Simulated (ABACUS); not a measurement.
# Band-structure run of MnS (part 1 of 2)

System: MnS (Fm-3m, 2 atoms in the cell).
Method: Kohn-Sham DFT of a periodic cell, r2SCAN, SG15 ONCV 1.2 PBE, spin-polarised (ABACUS 3.10.1).

The structure derives from an entry of the Crystallography Open Database. It belongs to a series of runs on one base structure; here: bands on the converged density.

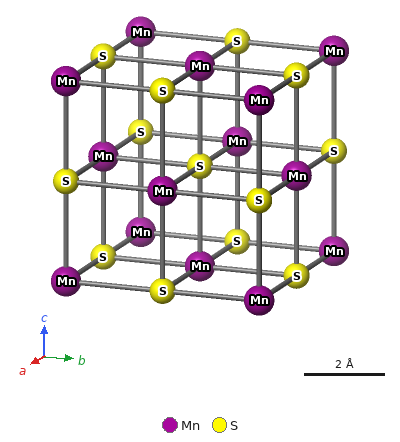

**Figure 1.** The structure as given in the input (ball-and-stick view of the cell 4 times as large as that of the calculation, set on its symmetry axes, seen slightly off an axis). Near neighbours in the crystal (not all of them lie inside the picture): Mn has 6 S at 2.60 Å; S has 6 Mn at 2.60 Å.

### Input file
```
INPUT_PARAMETERS
suffix              MnS
calculation         nscf
basis_type          lcao
pseudo_dir          ./
orbital_dir         ./
symmetry            -1
dft_functional      MGGA_X_R2SCAN+MGGA_C_R2SCAN
ecutwfc             100.0
pseudo_rcut         10
nspin               2
nbands              23
ks_solver           genelpa
smearing_method     fd
smearing_sigma      0.00367493
scf_thr             1e-07
scf_nmax            100
mixing_type         broyden
mixing_beta         0.4
mixing_tau          1
init_chg            file
out_band            1
```

### File STRU
```
ATOMIC_SPECIES
Mn 54.9380 Mn_ONCV_PBE-1.2.upf
S 32.0600 S_ONCV_PBE-1.2.upf

NUMERICAL_ORBITAL
Mn_confined-atom_7au_3s2p2d1f.orb
S_confined-atom_7au_2s2p1d.orb

LATTICE_CONSTANT
1.8897261246

LATTICE_VECTORS
0.0000000000 2.6045000000 2.6045000000
2.6045000000 0.0000000000 2.6045000000
2.6045000000 2.6045000000 0.0000000000

ATOMIC_POSITIONS
Direct

Mn
0.0
1
0.0000000000 0.0000000000 0.0000000000 1 1 1 mag 4

S
0.0
1
0.5000000000 0.5000000000 0.5000000000 1 1 1 mag 0
```

### File KPT
```
K_POINTS
12
Line
0.00000000 0.00000000 0.00000000 10 // G
0.50000000 0.00000000 0.50000000 10 // X
0.50000000 0.25000000 0.75000000 10 // W
0.37500000 0.37500000 0.75000000 10 // K
0.00000000 0.00000000 0.00000000 10 // G
0.50000000 0.50000000 0.50000000 10 // L
0.62500000 0.25000000 0.62500000 10 // U
0.50000000 0.25000000 0.75000000 10 // W
0.50000000 0.50000000 0.50000000 10 // L
0.37500000 0.37500000 0.75000000 1 // K
0.62500000 0.25000000 0.62500000 10 // U
0.50000000 0.00000000 0.50000000 1 // X
```

Machine: 4 threads of Intel Xeon (Sapphire Rapids), 16 GiB of memory available, shared host.

Command:
```bash
OMP_NUM_THREADS=1 mpirun -np 4 abacus > log
```

### Log
```
ABACUS v3.10.1

               Atomic-orbital Based Ab-initio Computation at UStc

 ------------------------------------------------------------------------------------

 READING GENERAL INFORMATION
                           global_out_dir = OUT.MnS/
                           global_in_card = INPUT
                               pseudo_dir = ./
                              orbital_dir = ./
                                    DSIZE = 4
                                    GSIZE = 1

 READING UNITCELL INFORMATION
                                    ntype = 2
                  lattice constant (Bohr) = 1.88973
              lattice constant (Angstrom) = 1

 READING ATOM TYPE 1
                               atom label = Mn
                      L=0, number of zeta = 3
                      L=1, number of zeta = 2
                      L=2, number of zeta = 2
                      L=3, number of zeta = 1
             number of atom for this type = 1
               magnetization of element 1 = 4

 READING ATOM TYPE 2
                               atom label = S
                      L=0, number of zeta = 2
                      L=1, number of zeta = 2
                      L=2, number of zeta = 1
             number of atom for this type = 1
               magnetization of element 2 = 0

                        TOTAL ATOM NUMBER = 2
DIRECT COORDINATES
    atom                   x                   y                   z     mag                  vx                  vy                  vz
taud_Mn1            0.0000000000        0.0000000000        0.0000000000  4.0000        0.0000000000        0.0000000000        0.0000000000
taud_S1            0.5000000000        0.5000000000        0.5000000000  0.0000        0.0000000000        0.0000000000        0.0000000000

                          Volume (Bohr^3) = 238.451
                             Volume (A^3) = 35.3348

 Lattice vectors: (Cartesian coordinate: in unit of a_0)
                   +0             +2.6045             +2.6045
              +2.6045                  +0             +2.6045
              +2.6045             +2.6045                  +0
 Reciprocal vectors: (Cartesian coordinate: in unit of 2 pi/a_0)
            -0.191975           +0.191975           +0.191975
            +0.191975           -0.191975           +0.191975
            +0.191975           +0.191975           -0.191975
 The esolver type has been set to : ksdft_lcao

                PAO radial cut off (Bohr) = 10

 Read in pseudopotential file is Mn_ONCV_PBE-1.2.upf
                     pseudopotential type = NC
          exchange-correlation functional = PBE
                 nonlocal core correction = 0
                        valence electrons = 15
                                     lmax = 2
                           number of zeta = 0
                     number of projectors = 6
                           L of projector = 0
                           L of projector = 0
                           L of projector = 1
                           L of projector = 1
                           L of projector = 2
                           L of projector = 2
 XC functional updated to : MGGA_X_R2SCAN+MGGA_C_R2SCAN
          exchange-correlation functional = MGGA_X_R2SCAN+MGGA_C_R2SCAN
                PAO radial cut off (Bohr) = 10

 Read in pseudopotential file is S_ONCV_PBE-1.2.upf
                     pseudopotential type = NC
          exchange-correlation functional = PBE
                 nonlocal core correction = 0
                        valence electrons = 6
                                     lmax = 1
                           number of zeta = 0
                     number of projectors = 4
                           L of projector = 0
                           L of projector = 0
                           L of projector = 1
                           L of projector = 1
 XC functional updated to : MGGA_X_R2SCAN+MGGA_C_R2SCAN
          exchange-correlation functional = MGGA_X_R2SCAN+MGGA_C_R2SCAN
     initial pseudo atomic orbital number = 0
 The readin total magnetization is 4

 SETUP THE ELECTRONS NUMBER
            electron number of element Mn = 15
      total electron number of element Mn = 15
             electron number of element S = 6
       total electron number of element S = 6
            AUTOSET number of electrons:  = 21
                           occupied bands = 11
                                   NLOCAL = 39
                                   NBANDS = 23
                                   NBANDS = 23
                                   NLOCAL = 39

%%%%%%%%%%%%%%%%%%%%%%%%%%%%%%%%%%%%%%%%%%%%%%%%%%%%%%%%%%%%%%%%%%%%%%%%%%%%%%%%%%%%%%%%%%%%%%%%%%%%%%%%%%
 Warning: the number of valence electrons in pseudopotential > 7 for Mn: [Ar] 3d5 4s2
 Pseudopotentials with additional electrons can yield (more) accurate outcomes, but may be less efficient.
 If you're confident that your chosen pseudopotential is appropriate, you can safely ignore this warning.
%%%%%%%%%%%%%%%%%%%%%%%%%%%%%%%%%%%%%%%%%%%%%%%%%%%%%%%%%%%%%%%%%%%%%%%%%%%%%%%%%%%%%%%%%%%%%%%%%%%%%%%%%%

 SETUP THE PLANE WAVE BASIS
 energy cutoff for charge/potential (unit:Ry) = 400
            fft grid for charge/potential = [ 45, 45, 45 ]
                        fft grid division = [ 3, 3, 3 ]
        big fft grid for charge/potential = [ 15, 15, 15 ]
                                     nbxx = 900
                                     nrxx = 24300

 SETUP PLANE WAVES FOR CHARGE/POTENTIAL
                    number of plane waves = 32311
                         number of sticks = 1345

 PARALLEL PW FOR CHARGE/POTENTIAL
     PROC   COLUMNS(POT)             PW
        1            337           8079
        2            336           8077
        3            336           8077
        4            336           8078
 --------------- sum -------------------
        4           1345          32311
                            number of |g| = 328
                                  max |g| = 36.1175
                                  min |g| = 0.110564

----------- Double Check Mixing Parameters Begin ------------
mixing_type: broyden
mixing_beta: 0.4
mixing_gg0: 1
mixing_gg0_min: 0.1
mixing_beta_mag: 1.6
mixing_gg0_mag: 0
mixing_ndim: 8
----------- Double Check Mixing Parameters End ------------

 SETUP K-POINTS
                                    nspin = 2
                                   nkstot = 102
K-POINTS DIRECT COORDINATES
 KPOINTS    DIRECT_X    DIRECT_Y    DIRECT_Z  WEIGHT
       1  0.00000000  0.00000000  0.00000000  1.0000
       2  0.05000000  0.00000000  0.05000000  1.0000
       3  0.10000000  0.00000000  0.10000000  1.0000
       4  0.15000000  0.00000000  0.15000000  1.0000
       5  0.20000000  0.00000000  0.20000000  1.0000
       6  0.25000000  0.00000000  0.25000000  1.0000
       7  0.30000000  0.00000000  0.30000000  1.0000
       8  0.35000000  0.00000000  0.35000000  1.0000
       9  0.40000000  0.00000000  0.40000000  1.0000
      10  0.45000000  0.00000000  0.45000000  1.0000
      11  0.50000000  0.00000000  0.50000000  1.0000
      12  0.50000000  0.02500000  0.52500000  1.0000
      13  0.50000000  0.05000000  0.55000000  1.0000
      14  0.50000000  0.07500000  0.57500000  1.0000
      15  0.50000000  0.10000000  0.60000000  1.0000
      16  0.50000000  0.12500000  0.62500000  1.0000
      17  0.50000000  0.15000000  0.65000000  1.0000
      18  0.50000000  0.17500000  0.67500000  1.0000
      19  0.50000000  0.20000000  0.70000000  1.0000
      20  0.50000000  0.22500000  0.72500000  1.0000
      21  0.50000000  0.25000000  0.75000000  1.0000
      22  0.48750000  0.26250000  0.75000000  1.0000
      23  0.47500000  0.27500000  0.75000000  1.0000
      24  0.46250000  0.28750000  0.75000000  1.0000
      25  0.45000000  0.30000000  0.75000000  1.0000
      26  0.43750000  0.31250000  0.75000000  1.0000
      27  0.42500000  0.32500000  0.75000000  1.0000
      28  0.41250000  0.33750000  0.75000000  1.0000
      29  0.40000000  0.35000000  0.75000000  1.0000
      30  0.38750000  0.36250000  0.75000000  1.0000
[... 72 further k points ...]

           k-point number in this process = 102
       minimum distributed K point number = 102
                             nks(nspin=2) = 204
                          nkstot(nspin=2) = 204

[... K-POINTS CARTESIAN COORDINATES: 204 rows ...]

[... K-POINTS DIRECT COORDINATES: 204 rows ...]

 SETUP PLANE WAVES FOR WAVE FUNCTIONS
     energy cutoff for wavefunc (unit:Ry) = 100
              fft grid for wave functions = [ 45, 45, 45 ]
                    number of plane waves = 4957
                         number of sticks = 379

 PARALLEL PW FOR WAVE FUNCTIONS
     PROC   COLUMNS(POT)             PW
        1             95           1240
        2             94           1238
        3             95           1240
        4             95           1239
 --------------- sum -------------------
        4            379           4957

 SET NONLOCAL PSEUDOPOTENTIAL PROJECTORS
 SET NONLOCAL PSEUDOPOTENTIAL PROJECTORS
 max number of nonlocal projetors among all species is 6

 -------------------------------------------
 NONSELF-CONSISTENT
 -------------------------------------------

 SETUP SEARCHING RADIUS FOR PROGRAM TO SEARCH ADJACENT ATOMS
                  longest orb rcut (Bohr) = 7
   longest nonlocal projector rcut (Bohr) = 2.52
                     search radius (Bohr) = 19
              searching radius is (Bohr)) = 19
         searching radius unit is (Bohr)) = 1.89
                         PeriodicBoundary = 1
                        Radius(unit:lat0) = 10.1
                                   glayer = [ 5, 5, 5 ]
                             glayer_minus = [ 4, 4, 4 ]

Find the coordinate range of the input atom(unit:lat0).
                                  min_tau = [ -20.8, -20.8, -20.8 ]
                                  max_tau = [ 23.4, 23.4, 23.4 ]
                                BoxNumber = [ 9, 9, 9 ]
```
